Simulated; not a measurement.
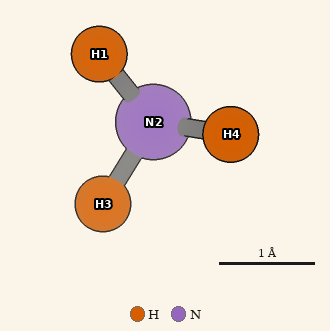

Figure 1. The structure as given in the input (ball-and-stick view, seen at a tilt; atoms are numbered from 1 in the order of the input).

# Run report: NH3, single-point calculation

- system: NH3
- method: RKS CAM-B3LYP-D4/def2-TZVPP

The geometry comes from this level: PBE0-D4/def2-TZVP.

**Input**
```yaml
crystal:
  periodic: [false, false, false]
  atoms:
    - {symbol: H, position_ang: [-0.800738, 0.419666, -2.224334]}
    - {symbol: N, position_ang: [-1.381130, 0.423074, -1.394604]}
    - {symbol: H, position_ang: [-1.707264, -0.525563, -1.256393]}
    - {symbol: H, position_ang: [-2.194249, 0.989350, -1.603105]}
basis:
  gaussian: {orbitals: def2-TZVPP}
hamiltonian: {xc: {name: CAM-B3LYP}, dispersion: d4}
```

Run on 4 threads of Arm Neoverse V2, 23 GiB of memory available, shared host.

Command:
```bash
dft run in.yaml --threads 4 --pin off --events-out ev --progress --plain --max-ram 9574MiB
```

**What the program printed**
```
Functional definition: CAM-B3LYP
  name "CAM-B3LYP"
  cite "Yanai, Tew & Handy, Chem. Phys. Lett. 393, 51 (2004) doi:10.1016/j.cplett.2004.06.011"
  cite "Iikura, Tsuneda, Yanai & Hirao, J. Chem. Phys. 115, 3540 (2001) doi:10.1063/1.1383587"
  cite "Becke, Phys. Rev. A 38, 3098 (1988) doi:10.1103/PhysRevA.38.3098"
  cite "Lee, Yang & Parr, Phys. Rev. B 37, 785 (1988) doi:10.1103/PhysRevB.37.785"
  cite "Vosko, Wilk & Nusair, Can. J. Phys. 58, 1200 (1980) doi:10.1139/p80-159"
  parameter alpha = 0.19
  parameter beta = 0.46
  parameter omega = 0.33/bohr
  parameter ac = 0.81
  # Exact exchange under (alpha + beta erf(omega r))/r, Becke's under what is left of 1/r.
  exchange = (1 - alpha - beta)*b88_x + beta*b88_x_sr(omega) + alpha*exact_x + beta*exact_x_lr(omega)
  correlation = (1 - ac)*vwn5_c + ac*lyp_c
332 factors; their error is unknown
102 factors; integrals over basis functions are off by at most 1.2e-5 eV
mean field evaluation 1: about -1534.3625 eV, gradient 5.1e1 eV
mean field evaluation 2: about -1533.0477 eV, gradient 5.5e1 eV
mean field evaluation 4: about -1539.0085 eV, gradient 1.5e-1 eV
mean field evaluation 8: about -1539.0093 eV, gradient 1.8e-2 eV
mean field -1539.00931157 eV, -56.5575490222 hartree, gradient 6.3e-5 eV, S^2 0.000000; 0 other end points of the search recorded, 0 dependent functions left out
reference -1539.00937966 eV, -56.5575515244 hartree; 5, 5 occupied and 68, 68 virtual orbitals, 332 factors
Total energy: -1539.01810466 eV, -56.5578721624 hartree
```

**Results in brief**

| quantity | value |
| --- | --- |
| outcome | converged |
| total energy | −1539.0181 eV |
| mean-field energy | −1539.0094 eV |
| dispersion energy | −0.0087 eV |
| SCF solution under orbital rotations | stable |
| peak memory | 0.57 GiB |

The CAM-B3LYP-D4/def2-TZVPP run behind this (4 atoms in its input) took 0.25 s (wall time) on 4 threads of Arm Neoverse V2. The machine was shared, so the time is rough. The program was a development build.
